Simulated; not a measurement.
# Be5Pd: which structure is lowest, part 2 of 3

Aim: relax 3 candidate structures of Be5Pd by the same steps and rank them by energy.

DFT r2SCAN, scalar-relativistic, plane waves, PAW. The steps go on from the part before.

## Step 7: The relaxation (candidate B)

input.yaml reads:

```yaml
crystal:
  lattice:
    - [4.2992484758, 0.0, 0.0]
    - [-2.1496242379, 3.7232583972, 0.0]
    - [0.0, 0.0, 3.4529397207]
  atoms:
    - { symbol: Be, position: [0.3333333333, 0.6666666667, 0.0] }
    - { symbol: Be, position: [0.6666666667, 0.3333333333, 0.0] }
    - { symbol: Be, position: [0.5, 0.0, 0.5] }
    - { symbol: Be, position: [0.5, 0.5, 0.5] }
    - { symbol: Be, position: [0.0, 0.5, 0.5] }
    - { symbol: Pd, position: [0.0, 0.0, 0.0] }
basis:
  ecutwfc: 500
kpoints:
  mp_grid: { grid: [12, 12, 12] }
hamiltonian:
  xc: r2scan
scf:
  occupations: { method: gaussian, width: 0.1 }
output:
  forces: true
  stress: true
  eigenvalues: true
relax:
  adjacent_minimum: "off"
  f_tol: 0.01
  max_steps: 80
  cell: { stress_tol: 0.05 }
```

Command:

```
$ dft run input.yaml --threads 1 --pin off --max-ram 2560MiB --backend cpu --events-out ev --progress --plain --runs-dir out
```

Log:

```text
Warning: RAYON_NUM_THREADS=1 ignored (pool sized by the plan → 1); use --threads N
Engine: dft, aarch64-unknown-linux-gnu
Pseudopotentials: kind: paw
Pseudopotential: Be, paw, valence charge 2, recommended cutoff 500 eV (meta_gga), Be.paw
Pseudopotential: Pd, paw, valence charge 18, recommended cutoff 500 eV (meta_gga), Pd.paw
Functional definition: r2SCAN
  parameter k0 = 0.174
  parameter k1 = 0.065
  parameter a1 = 4.9479
  exchange = r2scan_x(k0 = k0, k1 = k1, a1 = a1)
  correlation = r2scan_c
Crystal: 6 atoms, lattice volume = 55.272 Å³
Basis set: ecut = 500 eV, 1387 PW (Γ), exchange–correlation on 128×128×108 points (64 copies of the dense FFT grid, shifted against one another)
Bands: 20, of which v1, the nominal top of the filled ones, is band 14 counted from 1 (13 counted from 0)
Symmetry: 24 space group operations
Space group: P6/mmm (ITA 191), of the structure as read, at distance tolerance 3.8e-5 Å
k-points: 133 of 1728
Non-local potential: Be, projectors of the file, l = 0: 2, l = 1: 2, l = 2: 1
Non-local potential: Pd, projectors of the file, l = 0: 2, l = 1: 2, l = 2: 2, l = 3: 1
PAW form: soft (Blöchl's): semilocal exchange-correlation on the pseudo side does not see the compensation charge
PAW frozen core: Be, regenerated for the run's functional (the file was generated under x = pbe(κ = 0.804, μ = 0.2195149727645171), c = pbe(β = 0.06672455060314922))
PAW frozen core: Pd, regenerated for the run's functional (the file was generated under x = pbe(κ = 0.804, μ = 0.2195149727645171), c = pbe(β = 0.06672455060314922))
PAW one-centre angular grid: Be, 302 points (default); XC on 255 of its mesh's 2635 points in the sphere
PAW one-centre angular grid: Pd, 590 points (default); XC on 160 Gauss nodes
Initial density: superposition of atomic densities (neutral atoms: chi_scale 0, normalization atom), corrected by the library's trained network
Initial wavefunctions: pseudopotential atomic-orbital guess
Functional: x = r2scan, c = r2scan; τ floored in thin density (d = 2e-4 eV/Å³)
SCF iter   1: F=—  HF=-7453.598329 eV  |F-HF|=—  |Δ(HF+E_count)|=         —  Δρ=7.80e-3  dr2=1.94e-2  dr2_τ=1.48e-1  ethr=1.77e-3  ⟨swp⟩=5.7  Hψ=13480  notcnv=0  defer=10
preconditioner: auto → none  [metal: Δε(μ)=0.034 eV  Ē_g=9.176 eV  σ=0.100 eV  W_gap=0.19  n_scr=8 (ndim 8)  ℏωp=22.3 eV  f_vac=0.000  D(μ)=0.83/eV (n_scr^D=0)  sad-step TF]
SCF iter   2: F=—  HF=-7453.660347 eV  |F-HF|=—  |Δ(HF+E_count)|=   6.20e-2  Δρ=4.66e-3  dr2=6.78e-3  dr2_τ=3.86e-4  ethr=6.92e-5  ⟨swp⟩=2.0  Hψ=5647  notcnv=0  defer=205
SCF iter   3: F=—  HF=-7453.659480 eV  |F-HF|=—  |Δ(HF+E_count)|=   8.66e-4  Δρ=1.92e-3  dr2=1.85e-3  dr2_τ=1.63e-4  ethr=2.42e-5  ⟨swp⟩=2.0  Hψ=4186  notcnv=0  defer=205
SCF iter   4: F=—  HF=-7453.659212 eV  |F-HF|=—  |Δ(HF+E_count)|=   2.68e-4  Δρ=3.86e-4  dr2=2.35e-4  dr2_τ=1.08e-5  ethr=6.60e-6  ⟨swp⟩=2.2  Hψ=3541  notcnv=0  defer=205
SCF iter   5: F=—  HF=-7453.659163 eV  |F-HF|=—  |Δ(HF+E_count)|=   4.93e-5  Δρ=2.34e-4  dr2=2.67e-5  dr2_τ=3.02e-6  ethr=8.41e-7  ⟨swp⟩=2.0  Hψ=3583  notcnv=0  defer=205
SCF iter   6: F=—  HF=-7453.659160 eV  |F-HF|=—  |Δ(HF+E_count)|=   2.82e-6  Δρ=5.63e-5  dr2=1.15e-6  dr2_τ=9.96e-8  ethr=9.55e-8  ⟨swp⟩=2.4  Hψ=3696  notcnv=0  defer=205
SCF iter   7: F=-7453.659160 eV  HF=-7453.659160 eV  |F-HF|=5.71e-8  |Δ(HF+E_count)|=   2.59e-7  Δρ=1.26e-5  dr2=8.44e-8  dr2_τ=4.55e-9  ethr=3.57e-10  ⟨swp⟩=6.9  Hψ=12164  notcnv=0
SCF 1 converged in 7 iterations: F = -7453.659160 eV  dr2 = 8.44e-8
relax step   1: F+E_penalty+E_count = -7453.65916020 eV  Δ(F+E_penalty+E_count) = +0.000e0 eV  max|allowed force component| = 3.701e-17 eV/Å  Δτ_max = 0.0000 Å  P = -2.317 GPa  Ω = 55.272 Å³  (7 SCF iters, dr2 threshold 1.00e-7 eV, accepted)
Crystal: 6 atoms, lattice volume = 54.432 Å³
Initial density: handed on by an earlier stage of this run
Initial wavefunctions: those handed on with the density
iter 1 solved again at ethr=1.18e-4 eV; its pass at ethr=3.10e-3 eV (dr2=3.31e-2 eV) is discarded
SCF iter   1: F=—  HF=-7453.685446 eV  |F-HF|=—  |Δ(HF+E_count)|=         —  Δρ=5.74e-3  dr2=3.31e-2  dr2_τ=2.51e-2  ethr=1.18e-4  ⟨swp⟩=1.2  Hψ=16792  notcnv=0
preconditioner: auto → none  [metal: Δε(μ)=0.023 eV  Ē_g=9.286 eV  σ=0.100 eV  W_gap=0.13  n_scr=8 (ndim 8)  ℏωp=22.5 eV  f_vac=0.000  D(μ)=0.67/eV (n_scr^D=0)]
SCF iter   2: F=—  HF=-7453.721639 eV  |F-HF|=—  |Δ(HF+E_count)|=   3.62e-2  Δρ=9.94e-3  dr2=7.29e-2  dr2_τ=5.39e-3  ethr=1.18e-4  ⟨swp⟩=2.0  Hψ=5157  notcnv=0
SCF iter   3: F=—  HF=-7453.709385 eV  |F-HF|=—  |Δ(HF+E_count)|=   1.23e-2  Δρ=3.47e-3  dr2=7.19e-3  dr2_τ=1.22e-4  ethr=1.18e-4  ⟨swp⟩=1.8  Hψ=4245  notcnv=0  defer=1
SCF iter   4: F=—  HF=-7453.708350 eV  |F-HF|=—  |Δ(HF+E_count)|=   1.04e-3  Δρ=2.49e-4  dr2=3.58e-5  dr2_τ=3.83e-6  ethr=2.57e-5  ⟨swp⟩=2.5  Hψ=3980  notcnv=0  defer=1
SCF iter   5: F=—  HF=-7453.708359 eV  |F-HF|=—  |Δ(HF+E_count)|=   9.39e-6  Δρ=8.51e-5  dr2=2.96e-6  dr2_τ=1.63e-7  ethr=1.28e-7  ⟨swp⟩=2.4  Hψ=4147  notcnv=0  defer=1
SCF iter   6: F=-7453.708360 eV  HF=-7453.708360 eV  |F-HF|=7.91e-8  |Δ(HF+E_count)|=   1.38e-6  Δρ=2.77e-5  dr2=4.81e-7  dr2_τ=1.46e-8  ethr=2.14e-9  ⟨swp⟩=7.8  Hψ=12073  notcnv=0
SCF 2 converged in 6 iterations: F = -7453.708360 eV  dr2 = 4.81e-7
relax step   2: F+E_penalty+E_count = -7453.70836042 eV  Δ(F+E_penalty+E_count) = -4.920e-2 eV  max|allowed force component| = 4.356e-17 eV/Å  Δτ_max = 0.0000 Å  P = +0.112 GPa  Ω = 54.432 Å³  energy of the carried Pulay correction = +4.247e-4 eV  (6 SCF iters, dr2 threshold 6.00e-7 eV, accepted)
Crystal: 6 atoms, lattice volume = 54.468 Å³
iter 1 solved again at ethr=2.01e-7 eV; its pass at ethr=3.10e-3 eV (dr2=5.64e-5 eV) is discarded
SCF iter   1: F=—  HF=-7453.708352 eV  |F-HF|=—  |Δ(HF+E_count)|=         —  Δρ=2.31e-4  dr2=5.70e-5  dr2_τ=8.03e-6  ethr=2.01e-7  ⟨swp⟩=1.0  Hψ=12523  notcnv=0
preconditioner: auto → none  [metal: Δε(μ)=0.060 eV  Ē_g=9.323 eV  σ=0.100 eV  W_gap=0.31  n_scr=8 (ndim 8)  ℏωp=22.5 eV  f_vac=0.000  D(μ)=0.69/eV (n_scr^D=0)]
SCF iter   2: F=—  HF=-7453.708384 eV  |F-HF|=—  |Δ(HF+E_count)|=   3.23e-5  Δρ=4.24e-4  dr2=1.31e-4  dr2_τ=9.76e-6  ethr=2.01e-7  ⟨swp⟩=2.0  Hψ=4367  notcnv=0  recentre
SCF iter   3: F=—  HF=-7453.708361 eV  |F-HF|=—  |Δ(HF+E_count)|=   2.39e-5  Δρ=4.04e-5  dr2=6.03e-7  dr2_τ=4.11e-8  ethr=2.01e-7  ⟨swp⟩=2.2  Hψ=3686  notcnv=0
SCF iter   4: F=—  HF=-7453.708359 eV  |F-HF|=—  |Δ(HF+E_count)|=   1.47e-6  Δρ=1.59e-5  dr2=1.10e-7  dr2_τ=4.39e-9  ethr=2.15e-9  ⟨swp⟩=2.0  Hψ=4517  notcnv=0
SCF iter   5: F=-7453.708359 eV  HF=-7453.708359 eV  |F-HF|=2.74e-9  |Δ(HF+E_count)|=   3.27e-8  Δρ=3.80e-6  dr2=5.94e-9  dr2_τ=2.47e-10  ethr=1.66e-10  ⟨swp⟩=4.0  Hψ=8132  notcnv=0
SCF 3 converged in 5 iterations: F = -7453.708359 eV  dr2 = 5.94e-9
relax step   3: F+E_penalty+E_count = -7453.70835907 eV  Δ(F+E_penalty+E_count) = +1.348e-6 eV  max|allowed force component| = 3.855e-17 eV/Å  Δτ_max = 0.0000 Å  P = +0.015 GPa  Ω = 54.468 Å³  energy of the carried Pulay correction = +4.072e-4 eV  (5 SCF iters, dr2 threshold 4.65e-8 eV, accepted)
Initial wavefunctions: pseudopotential atomic-orbital guess (no wavefunctions were taken with the density)
iter 1 solved again at ethr=3.54e-8 eV; its pass at ethr=3.10e-3 eV (dr2=9.92e-6 eV) is discarded
SCF iter   1: F=—  HF=-7453.708014 eV  |F-HF|=—  |Δ(HF+E_count)|=         —  Δρ=7.80e-5  dr2=4.39e-7  dr2_τ=3.45e-6  ethr=3.54e-8  ⟨swp⟩=3.1  Hψ=20377  notcnv=0
preconditioner: auto → none  [metal: Δε(μ)=0.060 eV  Ē_g=9.321 eV  σ=0.100 eV  W_gap=0.31  n_scr=8 (ndim 8)  ℏωp=22.5 eV  f_vac=0.000  D(μ)=0.69/eV (n_scr^D=0)]
SCF iter   2: F=—  HF=-7453.708016 eV  |F-HF|=—  |Δ(HF+E_count)|=   1.53e-6  Δρ=3.58e-5  dr2=1.19e-7  dr2_τ=1.26e-7  ethr=1.57e-9  ⟨swp⟩=2.0  Hψ=4141  notcnv=0
SCF iter   3: F=—  HF=-7453.708016 eV  |F-HF|=—  |Δ(HF+E_count)|=   3.94e-7  Δρ=2.71e-5  dr2=5.61e-7  dr2_τ=3.52e-8  ethr=4.24e-10  ⟨swp⟩=2.0  Hψ=4381  notcnv=0  recentre
SCF iter   4: F=—  HF=-7453.708016 eV  |F-HF|=—  |Δ(HF+E_count)|=   9.58e-8  Δρ=5.04e-6  dr2=2.30e-9  dr2_τ=2.63e-9  ethr=4.24e-10  ⟨swp⟩=2.0  Hψ=4332  notcnv=0
SCF iter   5: F=—  HF=-7453.708016 eV  |F-HF|=—  |Δ(HF+E_count)|=   9.59e-9  Δρ=8.83e-7  dr2=1.08e-10  dr2_τ=1.48e-10  ethr=8.22e-12  ⟨swp⟩=2.0  Hψ=4515  notcnv=0
SCF iter   6: F=-7453.708016 eV  HF=-7453.708016 eV  |F-HF|=1.27e-11  |Δ(HF+E_count)|=  3.56e-10  Δρ=1.59e-7  dr2=5.66e-12  dr2_τ=2.78e-12  ethr=1.00e-12  ⟨swp⟩=4.5  Hψ=8298  notcnv=0
SCF 4 converged in 6 iterations: F = -7453.708016 eV  dr2 = 5.66e-12
relax step   4: F+E_penalty+E_count = -7453.70801620 eV  Δ(F+E_penalty+E_count) = +3.429e-4 eV  max|allowed force component| = 5.089e-17 eV/Å  Δτ_max = 0.0000 Å  P = +0.010 GPa  Ω = 54.468 Å³  stress off target by 3.52e-2 GPa  SCF on the basis re-selected at this cell (its energy is not comparable with the rows above)  (6 SCF iters)
basis re-selected at this cell: Δ(F+E_penalty+E_count) = +3.429e-4 eV, ΔP = -0.005 GPa vs the last step (what re-selecting the basis moved, of the pressure what is left beyond the Pulay correction that the steps carried, after the strain that the cell walked since its last selection, with what the two solves' SCF thresholds leave and, on support functions, any second-order correction that the steps lacked; it is no measure of the basis error at this ecutwfc). This SCF's stress stands 3.52e-2 GPa from its target on what of the cell is left free (relax.cell.stress_tol is 5.00e-2 GPa) and its largest allowed force component is 5.09e-17 eV/Å (relax.f_tol is 1.00e-2 eV/Å): within both
SCF converged after 6 iterations
Free energy (F): -7453.708016 eV
Harris-Foulkes:  -7453.708016 eV  (|F-HF|=1.27e-11)
Internal energy: -7453.704584 eV  (E = F + TS)
E sigma→0 (E₀):  -7453.706300 eV
Entropy (-TS):   -0.003432 eV (-0.572 meV/atom)
Fermi energy:    10.953254 eV
--- Per-component energies (eV) ---
  E_band       = -270.066713
  E_kinetic    = 617.307077
  E_local      = -2880.275102  (includes V_loc(G=0)·N_el)
  E_nonlocal   = 237.532239
  E_hartree    = 1215.856802
  E_xc         = -255.765227
  E_vxc        = -346.120813  (∫ρ·V_xc dr)
  E_paw        = -4075.491667  (= ΣΔE_a)
  E_vpaw       = -352.494845  (= ΣTr[D̂ρ^β])
  E_aug_tail   = 0.000118  (compensation charges beyond the density's cutoff)
  E_vtau       = 22.270965  (kinetic-family band-sum trace: ∫τ·v_τ [+ j·A + Jᵃ·Aᵃ] dr)
  E_ewald      = -2312.356602
  E_core_change = -0.512222  (= ΣΔE_core)
  E_smearing   = -0.003432  (= −TS)
  E_closure    = 0.000000  (closes the sum)
  Σ components = -7453.708016   (vs F -7453.708016, Δ=0.00e0)
--- Forces (eV/Å), atoms counted from 1 ---
  atom   1  Be     0.00000000     0.00000000     0.00000000
  atom   2  Be    -0.00000000    -0.00000000     0.00000000
  atom   3  Be     0.00000000     0.00000000     0.00000000
  atom   4  Be     0.00000000    -0.00000000     0.00000000
  atom   5  Be     0.00000000     0.00000000     0.00000000
  atom   6  Pd     0.00000000     0.00000000     0.00000000
  max |Σ_I F_I| component: 2.31e-18 eV/Å
--- Stress (GPa, compression-positive) ---
       -0.002470       0.000000       0.000000
        0.000000      -0.002470       0.000000
        0.000000       0.000000       0.035181
  P = ⅓ Tr σ = 0.0101 GPa (0.101 kbar)
--- Band table (eV; the first three rows and the last of 133) ---
  k-point 0: bands = ["-76.6228", "-41.5645", "-41.5645", "-41.3363", "0.1143", "5.5566", "5.5566", "6.6676", "7.1370", "7.7652", "7.7652", "8.0534", "9.7334", "9.7334", "13.2028", "13.2028", "14.9779", "16.9708", "17.6011", "18.0968"]
  k-point 1: bands = ["-76.6228", "-41.5644", "-41.5644", "-41.3371", "0.1845", "5.5666", "5.5666", "6.4973", "7.1416", "7.6116", "7.6116", "8.0024", "9.9811", "9.9811", "13.2117", "13.2117", "15.3310", "16.8311", "17.6151", "17.8695"]
  k-point 2: bands = ["-76.6227", "-41.5642", "-41.5642", "-41.3394", "0.3939", "5.5943", "5.5943", "5.9512", "7.1543", "7.2953", "7.2953", "8.0140", "10.5808", "10.5808", "13.2388", "13.2388", "16.1216", "16.4904", "17.3337", "17.3337"]
  k-point 132: bands = ["-76.6223", "-41.5646", "-41.5646", "-41.3484", "4.0960", "4.0960", "5.0993", "5.0993", "6.0735", "7.4513", "7.8674", "7.8674", "8.5213", "8.5213", "9.2139", "15.7417", "15.7417", "17.8333", "19.0977", "19.0977"]
--- Relaxed structure (3 steps of the walk, 3 accepted, 1 SCFs on fresh bases) ---
  F+E_penalty+E_count = -7453.70801620 eV   max|allowed force component| = 5.089e-17 eV/Å   (the final SCF, on the basis selected at the relaxed cell)
  cell:  # Å, volume = 54.4681 Å³
    - [4.228863593701648, 0.0, 0.0]
    - [-2.114431796850824, 3.662303301284783, 0.0]
    - [0.0, 0.0, 3.516935947367087]
  atoms:
    - { symbol: Be, position: [0.3333333333333333, 0.6666666666666667, 0.0] }
    - { symbol: Be, position: [0.6666666666666667, 0.3333333333333333, 0.0] }
    - { symbol: Be, position: [0.5, -1.2707240934765232e-35, 0.5] }
    - { symbol: Be, position: [0.5, 0.5, 0.5] }
    - { symbol: Be, position: [0.0, 0.5, 0.5] }
    - { symbol: Pd, position: [2.921238731200487e-35, 2.3932718792331707e-35, 0.0] }
```

Run time: 80 s. Hardware: 1 thread of Arm Neoverse V1, shared host; peak memory 0.56 GiB.

Relaxation path:

| step | E - E(step 1) (eV/cell) | largest force component (eV/Å) | pressure (GPa) | volume (Å³) |
| --- | --- | --- | --- | --- |
| 1 | 0.0000 | 0.0000 | -2.32 | 55.27 |
| 2 | -0.0492 | 0.0000 | 0.11 | 54.43 |
| 3 | -0.0492 | 0.0000 | 0.02 | 54.47 |
| 4 | -0.0489 | 0.0000 | 0.01 | 54.47 |

Step 1 is the start. Step 4 repeats the geometry before it on a plane-wave basis chosen anew for that cell, so its energy need not be comparable with the rows above.

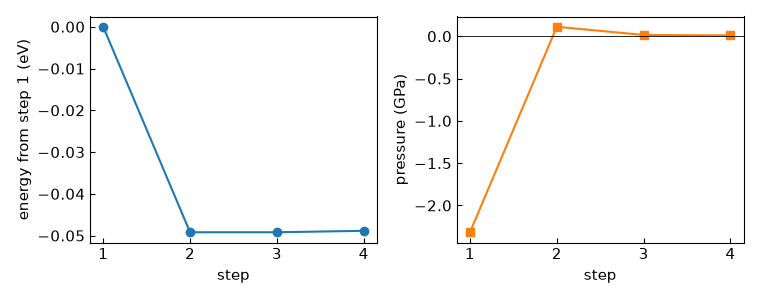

Energy and pressure along the relaxation.

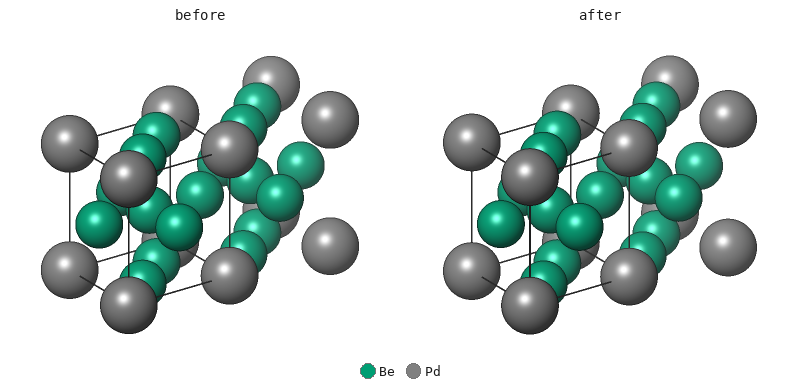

Before and after, at one scale. The change is too small to see at this scale.

|  | before | after | change |
| --- | --- | --- | --- |
| a (Å) | 4.299 | 4.229 | -1.6 % |
| b (Å) | 4.299 | 4.229 | -1.6 % |
| c (Å) | 3.453 | 3.517 | +1.9 % |
| volume (Å³/atom) | 9.21 | 9.08 | -1.5 % |
| shortest distance (Å) | 2.126 | 2.114 | -0.6 % |
| space group (0.01 Å) | P6/mmm | P6/mmm | same |

Forces and stress were held to the start's 24 operations: a distortion of lower symmetry was not tested.

## Step 8: Candidate C: SrCu5 type (P6/mmm, No. 191)

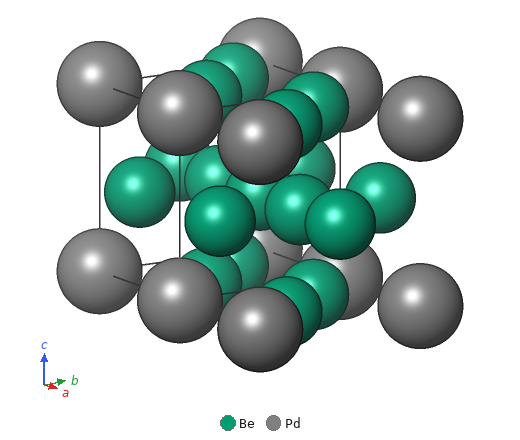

The start of candidate C, seen slightly off an axis (beryllium teal, palladium grey); 2×1×1 cells, with atoms on the faces drawn twice.

```xyz
6
Lattice="4.3616 0.0000 0.0000 -2.1808 3.7773 0.0000 0.0000 0.0000 3.3643" Properties=species:S:1:pos:R:3 pbc="T T T"
Be    0.0000    2.5182    0.0000
Be    2.1808    1.2591    0.0000
Be    2.1808    0.0000    1.6821
Be    1.0904    1.8886    1.6821
Be   -1.0904    1.8886    1.6821
Pd    0.0000    0.0000    0.0000
```

## Step 9: Quick check of gap, pressure and forces (candidate C)

input.yaml reads:

```yaml
crystal:
  lattice:
    - [4.3616333698, 0.0, 0.0]
    - [-2.1808166849, 3.7772853002, 0.0]
    - [0.0, 0.0, 3.3642858209]
  atoms:
    - { symbol: Be, position: [0.3333333333, 0.6666666667, 0.0] }
    - { symbol: Be, position: [0.6666666667, 0.3333333333, 0.0] }
    - { symbol: Be, position: [0.5, 0.0, 0.5] }
    - { symbol: Be, position: [0.5, 0.5, 0.5] }
    - { symbol: Be, position: [0.0, 0.5, 0.5] }
    - { symbol: Pd, position: [0.0, 0.0, 0.0] }
basis:
  ecutwfc: 500
kpoints:
  mp_grid: { grid: [6, 6, 6] }
hamiltonian:
  xc: r2scan
scf:
  occupations: { method: gaussian, width: 0.1 }
  lower_state_search: "off"
output:
  forces: true
  stress: true
  eigenvalues: true
```

Command:

```
$ dft run input.yaml --threads 1 --pin off --max-ram 2560MiB --backend cpu --events-out ev --progress --plain --runs-dir out
```

Log (excerpt; [...] marks lines left out):

```text
Warning: RAYON_NUM_THREADS=1 ignored (pool sized by the plan → 1); use --threads N
[...]
[... 4 set-up lines as earlier in the session ...]
[...]
Crystal: 6 atoms, lattice volume = 55.427 Å³
[...]
  atom   6  Pd     0.00000000     0.00000000     0.00000000
[...]
--- Stress (GPa, compression-positive) ---
       -9.592735       0.000000       0.000000
        0.000000      -9.592735       0.000000
        0.000000       0.000000      11.202505
  P = ⅓ Tr σ = -2.6610 GPa (-26.610 kbar)
--- Band table (eV; the first three rows and the last of 28) ---
  k-point 0: bands = ["-76.7707", "-41.7103", "-41.7103", "-41.4772", "-0.0298", "5.4326", "5.4326", "6.5800", "6.6364", "7.7143", "7.7143", "8.6601", "9.1040", "9.1040", "12.3728", "12.3728", "14.8983", "16.8608", "17.5257"]
[...]
```

It took 5.7 s on 1 thread of Arm Neoverse V1, shared host; peak memory 0.43 GiB.

From the probe: pressure -2.7 GPa, largest force 0.00 eV/Å, gap on this mesh none (metal). The gap decides the next run's mesh: 12×12×12 points.

(Continued in part 3 of 3.)
